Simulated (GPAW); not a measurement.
# Cost against accuracy in the optics of ZnS, part 2 of 2

Aim: to see which settings the spectrum of ZnS depends on, and what each costs. The cell comes from an older database entry, whose edges can differ from later determinations, mostly by under a per cent.

GPAW 26.7.0; DFT, PBE, plane-wave PAW (GPAW data sets), scalar-relativistic, RPA, optical limit.

So far, electronic dielectric constant ε∞, mean over x, y and z (by symmetry where fewer were run): step 4 (dielectric function, RPA) 5.58.

The database entry behind the starting cell differs from later determinations by our own check (about 0.1 % short), so it need not match the best structure at ambient conditions.

### 8. Scissors of 1 eV

File df.py:

```python
from gpaw.response.df import DielectricFunction

df = DielectricFunction('full.gpw', frequencies={'type': 'nonlinear', 'domega0': 0.03, 'omega2': 8},
                        ecut=70,
                        eta=0.12,
                        nbands=33,
                        eshift=1,
                        txt='df.txt')
for direction in ['x']:
    df.get_dielectric_function(xc='RPA', direction=direction, filename=f'df_{direction}.csv')
```

Command:

```
$ OMP_NUM_THREADS=1 python df.py
```

Numbers of over 12 decimals in the logs are rounded to 6 here.

What it wrote:

```text
Using integrator: PointIntegrator
NonLinearFrequencyDescriptor(from 0.000 to 54.352 eV, 476 points)
Nonperiodic BCs:  [False False False]
Using integrator: PointIntegrator
NonLinearFrequencyDescriptor(from 0.000 to 54.352 eV, 476 points)
Nonperiodic BCs:  [False False False]

Calculating chi0 body with:
    Ground state adapter containing:
    Number of spins: 1
    Number of kpoints: 2197
    Number of irreducible kpoints: 84
    Number of completely occupied states: 9
    Number of partially occupied states: 9

    Linear response parametrization:
    q_c: [0.0, 0.0, 0.0]
[...]
Calculating chi0 optical extensions with:
    Ground state adapter containing:
    Number of spins: 1
    Number of kpoints: 2197
    Number of irreducible kpoints: 84
    Number of completely occupied states: 9
    Number of partially occupied states: 9

    Linear response parametrization:
    Number of frequency points: 476
    Planewave cutoff: 70.0
    Number of bands: 33
    Number of planewaves: 59
    Broadening (eta): 0.12
Integrating chi0 head and wings.

Symmetries of q_c:
    Direct symmetries (Uq -> q): 24
    Indirect symmetries (TUq -> q): 24
In total 48 allowed symmetries.

84 groups of equivalent kpoints. 96.176604% reduction.

Integral kind: spectral function wings
```

Run time: 12 s. Hardware: 1 thread of Arm Neoverse V1, shared host; peak memory 0.3 GiB.

Read-outs, printed or worked out from the files:

| Quantity | Value |
| --- | --- |
| electronic dielectric constant ε∞, mean over x, y and z (by symmetry where fewer were run) | 4.938 |
| main peak of Im epsilon, first axis | 6.938 eV |

The runs together. Im ε against photon energy; read off at these points:

```
photon energy (eV)  base run  scissors of 1 eV
              0.00         0                 0
              0.50    0.0201            0.0108
              1.00    0.0451            0.0227
              1.50    0.0880            0.0376
              2.00     0.339            0.0590
              2.50      1.03            0.0993
              3.00      1.30             0.349
              3.50      2.18              1.04
              4.00      3.06              1.30
              4.50      5.69              2.18
              4.61      6.38              2.33
              5.00      4.82              3.09
              5.50      5.30              5.71
              5.92      12.3              5.08
              6.00      11.7              4.85
              6.33      10.8              5.69
              6.50      8.07              5.33
              6.93      4.79              12.4
              7.00      4.75              11.8
              7.50      6.06              8.12
              7.61      6.27              6.63
              8.00      5.65              4.74
              8.50      5.07              6.11
              9.00      3.66              5.68
              9.50      2.95              5.12
             10.00      2.37              3.70
             10.50      2.39              2.99
             11.00      2.13              2.39
             11.50      1.77              2.42
             12.00      1.53              2.16
             12.50      1.65              1.80
             13.00      1.31              1.55
             13.50      1.18              1.67
```

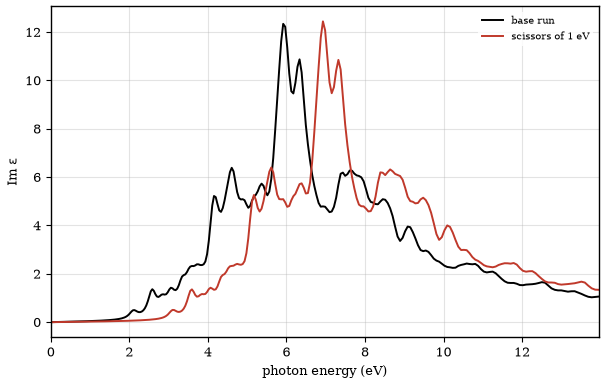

Im ε against photon energy.

ε∞ goes from 5.58 to 4.94 and the main peak goes from 5.94 to 6.94 eV, at about the same cost with the bands' step included (this step alone took 12 s, against 13 s).

The most distinct maxima of the Im ε (base run) lie at 4.61, 5.92 and 7.61 eV, the highest at 5.92 eV. 

### 9. Scissors of 1.5 eV

Changes to df.py since step 8:

```diff
@@ -6,3 +6,3 @@
                         nbands=33,
-                        eshift=1,
+                        eshift=1.5,
                         txt='df.txt')
```

Command:

```
$ OMP_NUM_THREADS=1 python df.py
```

What it wrote:

```text
Using integrator: PointIntegrator
NonLinearFrequencyDescriptor(from 0.000 to 54.352 eV, 476 points)
Nonperiodic BCs:  [False False False]
Using integrator: PointIntegrator
NonLinearFrequencyDescriptor(from 0.000 to 54.352 eV, 476 points)
Nonperiodic BCs:  [False False False]

Calculating chi0 body with:
    Ground state adapter containing:
    Number of spins: 1
    Number of kpoints: 2197
    Number of irreducible kpoints: 84
    Number of completely occupied states: 9
    Number of partially occupied states: 9

    Linear response parametrization:
    q_c: [0.0, 0.0, 0.0]
[...]
Calculating chi0 optical extensions with:
    Ground state adapter containing:
    Number of spins: 1
    Number of kpoints: 2197
    Number of irreducible kpoints: 84
    Number of completely occupied states: 9
    Number of partially occupied states: 9

    Linear response parametrization:
    Number of frequency points: 476
    Planewave cutoff: 70.0
    Number of bands: 33
    Number of planewaves: 59
    Broadening (eta): 0.12
Integrating chi0 head and wings.

Symmetries of q_c:
    Direct symmetries (Uq -> q): 24
    Indirect symmetries (TUq -> q): 24
In total 48 allowed symmetries.

84 groups of equivalent kpoints. 96.176604% reduction.

Integral kind: spectral function wings
```

Run time: 12 s. Hardware: 1 thread; peak memory 0.3 GiB.

Numbers from this step:

```
electronic dielectric constant ε∞, mean over x, y and z (by symmetry where fewer were run) : 4.688
main peak of Im epsilon, first axis                                                        : 7.440 eV
```

The Im ε has structure finer than the step of the table below, so its rows give means over 1 eV, whole bins alone (the curve runs from 0 to 14.0 eV). Peaks (eV: height): base run 4.6: 6.39, 5.9: 12.3, 7.6: 6.27; scissors of 1.5 eV 6.1: 6.36, 7.4: 12.4, 9.2: 6.31.

The runs together. The Im ε by photon energy; means over each step:

```
photon energy (eV)  base run  scissors of 1.5 eV
                 1    0.0478              0.0177
                 2     0.341              0.0432
                 3      1.40               0.127
                 4      3.57               0.858
                 5      5.41                2.03
                 6      9.43                5.16
                 7      5.49                7.08
                 8      5.57                7.92
                 9      3.82                5.71
                10      2.49                4.66
                11      2.18                3.14
                12      1.60                2.37
                13      1.36                1.85
```

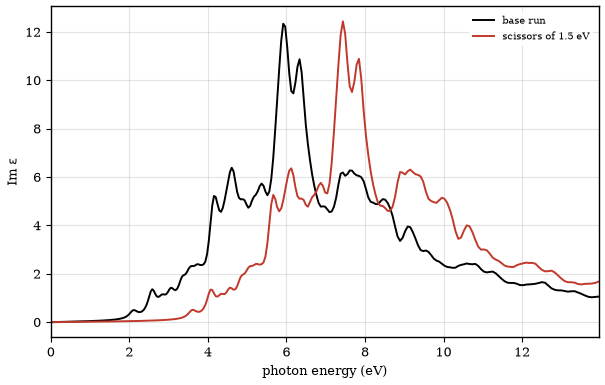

Im ε against photon energy.

ε∞ goes from 5.58 to 4.69 and the main peak goes from 5.94 to 7.44 eV, at about the same cost with the bands' step included (this step alone took 12 s, against 13 s).

### 10. The ladder

Times include the step that made the bands; memory is that of the last step alone.

Times are for 1 thread of Arm Neoverse V1, shared host. Results by setting:

```
no.                       run  electronic dielectric constant ε∞, mean over x, y and z (by symmetry where fewer were run)  main peak of Im epsilon, first axis (eV)     time  memory (GiB)
  1  dielectric function, RPA                                                                                       5.576                                     5.936  3.4 min           0.3
  2       scissors of 0.25 eV                                                                                       5.394                                     6.187  3.4 min           0.3
  3        scissors of 0.5 eV                                                                                       5.229                                     6.440  3.4 min           0.3
  4       scissors of 0.75 eV                                                                                       5.077                                     6.689  3.4 min           0.3
  5          scissors of 1 eV                                                                                       4.938                                     6.938  3.4 min           0.3
  6        scissors of 1.5 eV                                                                                       4.688                                     7.440  3.4 min           0.3
```

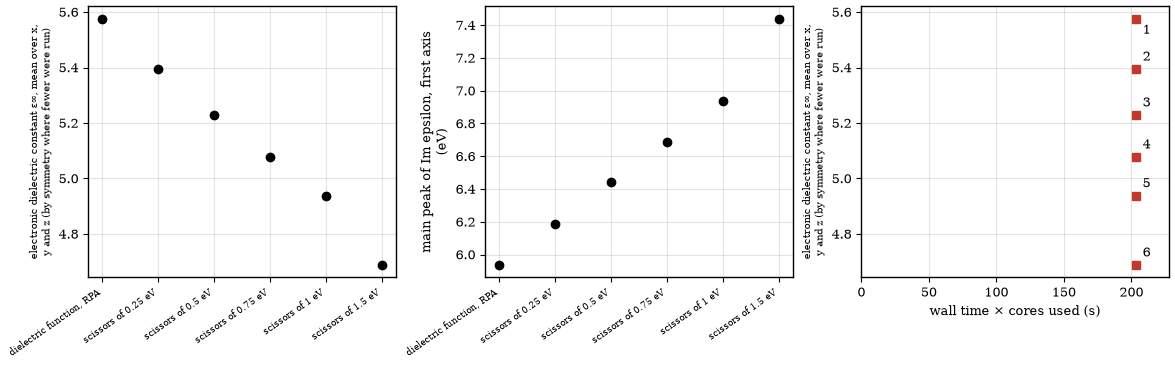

The series as plots; the last panel sets the first result against cost, with the runs numbered as in the table.

### 11. Summary of results

```yaml
electronic_dielectric_constant_eps_infinity_mean_over_x_y_and_z_by_symmetry_where_fewer_were_run_rpa: 5.58
main_peak_of_im_epsilon_first_axis: 5.94 eV
```

In words: ε∞ moves most in “scissors of 1.5 eV” (-16 %), “scissors of 1 eV” (-11 %) and “scissors of 0.75 eV” (-9 %). On the mesh the gap is 2.10 eV and the least direct gap 2.10 eV. Across the runs of step 10 the electronic dielectric constant ε∞, mean over x, y and z (by symmetry where fewer were run) runs from 4.69 (scissors of 1.5 eV) to 5.58 (dielectric function, RPA). Excitons and phonon-assisted transitions are missing; PBE gaps are as a rule too small, which pulls the onset down and ε∞ up. The sum runs over mesh points, so small or evenly spaced maxima can still be ripples of the mesh. In this version of GPAW the matrix elements of the optical limit are incomplete, which can lower ε − 1 by up to a tenth where first-row anions or d states rule, and shift it by more in d metals.

[Machine, clock and banner lines and Python warnings are left out of the logs.]

[Logs are printed without paths, hosts, clocks, repeated set-up lines and the standing remarks that a program may print on its own settings, such as how far it seeks lower states.]

[Hosts, paths, dates, database ids (printed as entryN), source tags and the programs' standing remarks are cut or masked in the printed files.]
